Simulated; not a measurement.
# Li_Zn (+1) in a 54-atom cell of ZnS (F-43m), part 2 of 2

Aim: the structure, spin and electronic states of Li_Zn in ZnS (F-43m) with charge +1. The model is a cell of 54 host atoms with 1 Zn taken out and 1 Li put in.

Plane-wave PAW DFT, r2SCAN; relaxation and single points of a defect supercell at fixed charge in a uniform background.

So far: Set-up; Geometry, r2SCAN.

### 2. Geometry, r2SCAN (continued)

Level of this step: plane-wave PAW DFT, r2SCAN; relaxation of all atoms of a defect supercell at fixed charge in a uniform background; PAW set soft_1.

Relaxation path:

| step | energy less that of the first step (eV) | largest force component (eV/Å) |
| --- | --- | --- |
| 1 | 0.0000 | 0.7623 |
| 2 | -0.4347 | 0.3871 |
| 3 | -0.6002 | 0.0430 |
| 4 | -0.5994 | 0.0460 |
| 5 | -0.6018 | 0.0060 |

Relaxation step 4 was tried and not accepted.

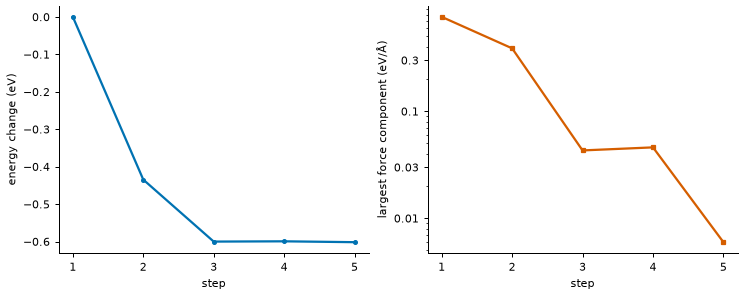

Energy and largest force along the relaxation.

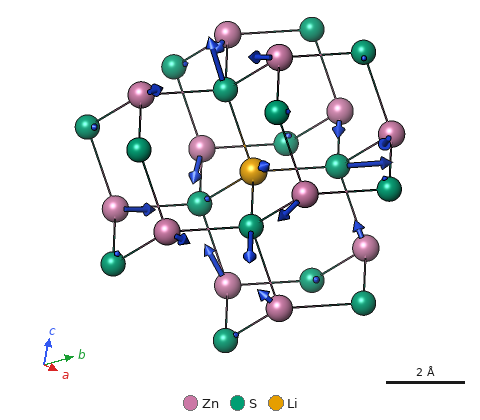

Displacements in the relaxation from the typed sites near the centre, exaggerated, the mean shift taken out; the longest in the cell stands for 0.05 Å.

The atoms that moved most (Å, from the sites as typed, ahead of the random displacement, the mean shift of all atoms taken out):

| atom | dx | dy | dz | length |
| --- | --- | --- | --- | --- |
| S40 | -0.032 | 0.031 | 0.031 | 0.055 |
| S28 | 0.031 | -0.029 | 0.031 | 0.053 |
| S24 | 0.031 | 0.031 | -0.029 | 0.052 |
| Zn41 | 0.019 | -0.031 | 0.019 | 0.041 |
| Zn45 | 0.019 | 0.018 | -0.031 | 0.040 |
| Zn29 | -0.031 | 0.018 | 0.018 | 0.040 |
| Zn11 | -0.029 | -0.013 | -0.013 | 0.035 |
| Zn53 | -0.012 | -0.028 | -0.013 | 0.033 |

The largest force component ends at 0.0060 eV/Å, within the tolerance of 0.02 eV/Å. The energy fell by 0.60 eV, counted from the randomly displaced start.

Neighbours of Li47 at the end:

| atom | distance (Å) |
| --- | --- |
| S22 | 2.347 |
| S40 | 2.380 |
| S24 | 2.381 |
| S28 | 2.381 |
| Zn11 | 3.777 |
| Zn43 | 3.780 |
| Zn53 | 3.780 |
| Zn37 | 3.796 |
| Zn9 | 3.796 |
| Zn51 | 3.796 |
| Zn5 | 3.796 |
| Zn35 | 3.797 |
| Zn25 | 3.798 |
| Zn41 | 3.800 |
| Zn45 | 3.800 |
| Zn29 | 3.803 |

### 3. Levels and charges at this geometry

The relaxed structure is kept and the sampling changed to a 2×2×2 shifted mesh. This run also reports how far each state near the gap is spread, and the spin density at the nuclei.

The sampling is now a 2×2×2 shifted mesh.

qp1_M2.point/input.yaml

```yaml
crystal:
  checkpoint: "../qp1_M2.relax.run"
  host: checkpoint
total_charge: 1
basis:
  ecutwfc: 500
  xc_grid: 2
hamiltonian:
  xc: r2scan
  pseudopotentials: { kind: paw, paw: { folder: soft_1 } }
kpoints:
  mp_grid: { grid: [2, 2, 2], shift: [0.5, 0.5, 0.5] }
magnetization:
  spin_polarized: true
  initial_magnetization: 2
  spin_locking: { lock_magnetization: hard }
scf:
  occupations: { method: fermi_dirac, width: 0.01 }
  max_iter: 60
output:
  forces: true
  eigenvalues: true
  charged_corrections:
    epsilon: 6.09
    static_epsilon: 9.21
    defect_position: [0.666667, 0.333333, 0.666667]
  eigenstates: { localisation: true }
  populations: true
  efg: {}
checkpoint:
  read: "../qp1_M2.relax.run"
  write: "../qp1_M2.point.run"
  compress: false
  write_wavefunctions: false
  write_every: 100000
```

The run is started by

```console
> dft run input.yaml --threads 4 --pin off --max-ram 15073MiB --backend cpu --events-out ev --progress --plain --runs-dir out
```

Numbers of over 12 decimals in the logs are rounded to 6 here.

The program printed:

```text
[...]
crystal.checkpoint: the structure is that of <dir>, a `relax` run, at its step 5: its result, under r2scan at a charge of 1 e; 54 atoms read, 0 with a starting moment; crystal.structure_sha256 for this input is
[...]
Crystal: 54 atoms, lattice volume = 1057.178 Å³
Basis set: ecut = 500 eV, 26813 PW (Γ), exchange–correlation on 180×180×180 points (8 copies of the dense FFT grid, shifted against one another)
Bands: 293, of which v1, the nominal top of the filled ones, is band 238 counted from 1 (237 counted from 0)
Symmetry: 1 space group operations
[...]
k-points: 4 of 8 (time reversal used)
[...]
Stability of the state it starts from, as read at its close in the collinear treatment: not read, because the mixer in use, unlike msr1, does not test its closes by its own steps (another_mixer); its run was given moments
Starting moments: Σ|m| = 2 μB on 54 of 54 sites; this step starts from the density that it was given
[...]
SCF iter  13: F=-111187.121152 eV  HF=-111187.121152 eV  |F-HF|=3.67e-9  |Δ(HF+E_count)|=   6.29e-9  Δρ=6.92e-7 (↑6.32e-7 ↓6.92e-7)  dr2=1.61e-8  dr2_τ=2.21e-10  dr2_m=3.08e-10  M=2.000 μB ∫|m|=2.193 μB  ethr=1.03e-11  ⟨swp⟩=3.0  Hψ=6176  notcnv=0
SCF 1 converged in 13 iterations: F = -111187.121152 eV  dr2 = 1.61e-8
[...]
this state was not tested for a lower state beside it, because the mixer in use, unlike msr1, does not test its closes by its own steps (another_mixer; see scf.mixing.algorithm and scf.lower_state_search)
SCF converged after 13 iterations
Magnetization: 2.0000 μB (239.0000 up, 237.0000 down)
Absolute magnetization: 2.2026 μB (∫|ρ↑−ρ↓|, with the PAW one-centre terms)
[...]
Per-site moments (μB) at R_I (Å): [(0.00610661, 0.958880), (0.056182, 0.959287), (0.00618, 0.960577), [... 51 left out ...]
Free energy (F): -111187.121152 eV
[...]
Internal energy: -111187.119428 eV  (E = F + TS)
E sigma→0 (E₀):  -111187.120290 eV
Entropy (-TS):   -0.001724 eV (-0.032 meV/atom)
Fermi energy:    5.230526 (↑ 6.972224, ↓ 5.103123) eV
[...]
--- Forces (eV/Å), atoms counted from 1 ---
  atom   1  Zn     0.02653801     0.02563917     0.02704243
  atom   2  S     -0.02410718    -0.01848058    -0.02920033
  [... 19 atoms left out ...]
  atom  22  S     -0.08171211    -0.08410690    -0.08478598
  [... 1 atom left out ...]
  atom  24  S     -0.06011617    -0.05637609     0.00196584
  atom  25  Zn     0.05542131     0.02432537     0.04925341
  [... 2 atoms left out ...]
  atom  28  S     -0.05922798     0.00187411    -0.05772984
  atom  29  Zn     0.10936129     0.03567964     0.03284233
  [... 5 atoms left out ...]
  atom  35  Zn     0.05458619     0.04620108     0.02710411
  [... 4 atoms left out ...]
  atom  40  S      0.00209502    -0.05718742    -0.05723196
  atom  41  Zn     0.03131056     0.10775066     0.02963040
  [... 3 atoms left out ...]
  atom  45  Zn     0.03123526     0.03062490     0.10780964
  [... 1 atom left out ...]
  atom  47  Li     0.05388524     0.05079848     0.05185982
  [... 7 atoms left out ...]
  max |Σ_I F_I| component: 4.97e-4 eV/Å
--- PAW observables at the nuclei: V_zz in 10²¹ V/m², potentials from the cell's mean, atoms counted from 1 ---
  [... 42 lines on atoms farther from the defect left out ...]
  atom  22  S  V_zz =    -4.847856   η = 0.0012   by run symmetry: allowed
            electrostatic potential = -1632.748368 V   contact ρ = 19866.264687 e/Å³   contact ρ_s (e/Å³): all electrons +0.206329, valence +0.179936
  [... 2 lines on atoms farther from the defect left out ...]
  atom  24  S  V_zz =    -5.561199   η = 0.0924   by run symmetry: allowed
[...]
atom  25  Zn V_zz =    -1.357644   η = 0.2330   by run symmetry: allowed
[...]
atom  28  S  V_zz =    -5.560163   η = 0.0919   by run symmetry: allowed
[...]
atom  29  Zn V_zz =    -1.427012   η = 0.4924   by run symmetry: allowed
[...]
atom  35  Zn V_zz =    -1.357917   η = 0.2255   by run symmetry: allowed
[...]
atom  40  S  V_zz =    -5.570805   η = 0.0920   by run symmetry: allowed
[...]
atom  41  Zn V_zz =    -1.445518   η = 0.4648   by run symmetry: allowed
[...]
atom  45  Zn V_zz =    -1.443423   η = 0.4692   by run symmetry: allowed
[...]
atom  47  Li V_zz =    -0.000889   η = 0.6710   by run symmetry: allowed
[...]
--- Charged-cell corrections in eV (Makov–Payne, q = +1.000 e, ε = 6.090 of the electrons, 9.210 with the ions) ---
[...]
E_corr1          = +0.335193  (monopole, q²α_M/2εL)
  F Makov-Payne    = n/a  (the rows are of the electrons' constant alone; dft place-levels tells what screens the charge)
[...]
--- Band table (eV; the first three rows and the last of 8) ---
[...]
[... further k-points left out ...]
--- Löwdin populations: 54 sites ---
  site symbol       q [e]    m [muB]
     0     Zn     10.6702     0.0011
     1      S      7.0783     0.0870
  [... 19 atoms left out ...]
    21      S      7.0517     0.1300
  [... 1 atom left out ...]
    23      S      7.0579     0.1273
    24     Zn     10.6652     0.0022
  [... 2 atoms left out ...]
    27      S      7.0578     0.1274
    28     Zn     10.6663     0.0022
  [... 5 atoms left out ...]
    34     Zn     10.6652     0.0022
  [... 4 atoms left out ...]
    39      S      7.0581     0.1273
    40     Zn     10.6663     0.0022
  [... 3 atoms left out ...]
    44     Zn     10.6663     0.0022
  [... 1 atom left out ...]
    46     Li      2.4135    -0.0030
  [... 7 atoms left out ...]
  spilling = 0.010317 (of n_electrons = 476.000000)
```

Elapsed: 6.2 min, on 4 threads of Arm Neoverse V2, shared host; peak memory 8 GiB.

Under r2SCAN at a 2×2×2 shifted mesh the largest force component on this structure is 0.11 eV/Å, so it isn't at rest in these settings.

From eigenstates.tsv, first k-point; energies on the run's zero. The participation number counts the atoms that a state is spread over, of 54; bands count from 0.

| spin | band | energy (eV) | occupation | participation | largest share on | share |
| --- | --- | --- | --- | --- | --- | --- |
| down | 231 | 4.774 | 1.00 | 34.6 | S40 | 0.05 |
| down | 232 | 4.820 | 1.00 | 30.1 | S24 | 0.09 |
| down | 233 | 4.820 | 1.00 | 30.1 | S28 | 0.07 |
| down | 234 | 4.943 | 1.00 | 25.9 | S22 | 0.13 |
| down | 235 | 5.005 | 1.00 | 34.4 | S40 | 0.08 |
| down | 236 | 5.005 | 1.00 | 34.3 | S28 | 0.08 |
| down | 237 | 5.408 | 0.00 | 37.0 | S40 | 0.06 |
| down | 238 | 5.408 | 0.00 | 37.0 | S28 | 0.06 |
| down | 239 | 8.646 | 0.00 | 51.4 | Zn1 | 0.03 |
| down | 240 | 9.360 | 0.00 | 46.8 | Zn3 | 0.03 |
| down | 241 | 9.540 | 0.00 | 40.8 | Zn21 | 0.06 |
| up | 233 | 4.733 | 1.00 | 30.5 | S40 | 0.08 |
| up | 234 | 4.845 | 1.00 | 35.8 | S22 | 0.08 |
| up | 235 | 4.920 | 1.00 | 38.1 | S40 | 0.07 |
| up | 236 | 4.920 | 1.00 | 38.1 | S28 | 0.06 |
| up | 237 | 5.321 | 1.00 | 39.9 | S40 | 0.05 |
| up | 238 | 5.321 | 1.00 | 39.9 | S28 | 0.05 |
| up | 239 | 8.617 | 0.00 | 51.4 | Zn1 | 0.03 |
| up | 240 | 9.339 | 0.00 | 46.6 | Zn3 | 0.03 |
| up | 241 | 9.517 | 0.00 | 40.6 | Zn21 | 0.06 |
| up | 242 | 9.681 | 0.00 | 50.4 | Zn53 | 0.03 |
| up | 243 | 9.682 | 0.00 | 50.4 | Zn23 | 0.03 |

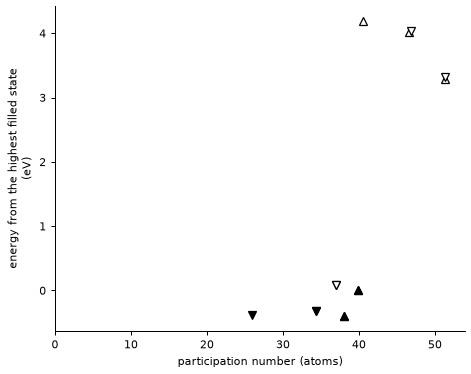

States next to the filling edge at the first k-point: energy against spread. Filled marks are occupied, open marks empty; triangles up and down are the spins.

Under r2SCAN at the first k-point of a 2×2×2 shifted mesh, the highest filled state is spin up, spread over 40 of 54 atoms, and the lowest empty one, 0.09 eV above it, is spin down, spread over 37 of 54 atoms.

Löwdin populations of the atoms near the centre, and their excess over far atoms of the same element, which can also hold differences between inequivalent host sites (the log counts sites from 0):

| atom | distance from the centre (Å) | electrons | excess |
| --- | --- | --- | --- |
| Li47 | 0.02 | 2.413 | - |
| S22 | 2.32 | 7.052 | -0.037 |
| S24 | 2.39 | 7.058 | -0.031 |
| S28 | 2.39 | 7.058 | -0.031 |
| S40 | 2.39 | 7.058 | -0.031 |
| Zn41 | 3.78 | 10.666 | -0.003 |
| Zn29 | 3.78 | 10.666 | -0.003 |
| Zn45 | 3.78 | 10.666 | -0.003 |

The largest moments in the atoms' spheres: S22 0.08, S28 0.08, S40 0.08, S24 0.08, S16 0.06, S2 0.06 μB.

Contact couplings A = (2/3) μ0 ge μB gN μN ρs / (2S h), for each element's most abundant magnetic isotope:

| atom | isotope | distance from the centre (Å) | contact spin density (e/Å³) | A (MHz) |
| --- | --- | --- | --- | --- |
| Zn29 | 67Zn | 3.78 | -0.322 | -6.7 |
| Zn41 | 67Zn | 3.78 | -0.322 | -6.7 |
| Zn45 | 67Zn | 3.78 | -0.322 | -6.7 |
| Zn5 | 67Zn | 3.80 | -0.310 | -6.4 |
| Zn35 | 67Zn | 3.79 | -0.310 | -6.4 |
| Zn9 | 67Zn | 3.80 | -0.310 | -6.4 |
| Zn37 | 67Zn | 3.80 | -0.310 | -6.4 |
| Zn25 | 67Zn | 3.79 | -0.310 | -6.4 |
| Zn51 | 67Zn | 3.80 | -0.310 | -6.4 |
| Zn53 | 67Zn | 3.80 | -0.294 | -6.1 |

From the caveats of place-levels on the r2SCAN run of this state at a 2×2×2 shifted mesh, each cut to its opening words:

- charge +1 (2 μB): it parts from the run at its places by a charge that spreads by about 2.9 Å along one vector (1.6 Å or more is wide), by its potential at epsilon 6.09, taken [...]
- charge +1 (2 μB): its sublattices stand up to 0.0052 Å off the host's, which by the two runs' forces adds about +0.01 eV to its energy against the host's, and moves the band [...]
- charge +1 (2 μB): its moments are held at its close (magnetization.spin_locking), by a field of 0.109 eV a Bohr magneton, and its energy and levels are of the state that this [...]
- charge +1 (2 μB): flagged: stability check not made

### 4. Results

```yaml
charge: +1
total_moment: 2.00 μB, locked in the input
energy_over_the_lowest_state_of_this_charge_uncorrected: 0.12 eV
energy_gained_in_the_first_finished_relaxation_of_this_state_as_set_up: 0.60 eV, from the randomly displaced start
largest_displacement_from_the_ideal_sites: 0.05 Å
neighbours_of_li47: S 2.35, S 2.38, S 2.38, S 2.38, Zn 3.78, Zn 3.78, Zn 3.78, Zn 3.80, Zn 3.80, Zn 3.80, Zn 3.80, Zn 3.80, Zn 3.80, Zn 3.80 Å
move_of_li47_off_its_site: 0.02 Å
highest_filled_state_at_the_first_k_point: spin up, spread over 40 of 54 atoms
lowest_empty_state_at_the_first_k_point: 0.09 eV above it, spin down, spread over 37 of 54 atoms
largest_moment_in_an_atom_s_sphere: 0.08 μB on S22; 3 others come within a tenth of that
```

In words: At charge +1 the cell relaxes by 0.60 eV from its start (a figure that depends in part on that start) in its first finished relaxation; after the last one (r2SCAN) atoms stand up to 0.05 Å from the ideal sites; at the first k-point the highest filled state is spread over 40 of 54 atoms and the lowest empty one lies 0.09 eV above it. place-levels (r2SCAN) holds charge +1 at 0 μB (lowest) and 2 μB (0.12 eV over the lowest), and puts (+1/0) at 0.00 eV (with band filling) above the valence top, with a gap of 2.70 eV. Another run of this charge, with another spin or start, lies 0.12 eV lower under r2SCAN at a 2×2×2 shifted mesh, a margin that sampling or further relaxation can turn. The energy fell by 0.602 eV from the randomly displaced start; against the sites as typed, S40 ends farthest off, by 0.05 Å, once the mean shift is taken out. Under r2SCAN the spin or a carrier reads as spread out; as far as it is, those hyperfine couplings shrink as the cell grows and aren't those of a centre alone. What this leaves open: r2SCAN makes the gap too small and tends to spread out bound carriers; force components of up to 0.11 eV/Å remain in a run at the final settings.

[Logs are printed without paths, hosts, clocks, repeated set-up lines and the standing remarks that a program may print on its own settings, such as how far it seeks lower states.]

[Hosts, paths, dates, database ids (printed as entryN), source tags and the programs' standing remarks are cut or masked in the printed files.]

[A defect's name tells the site on which it was built; relaxed atoms can leave that site.]

[For some hosts the program warned that the k-mesh of the response run may be too coarse for force constants and the static dielectric constant; such warnings are not shown here.]
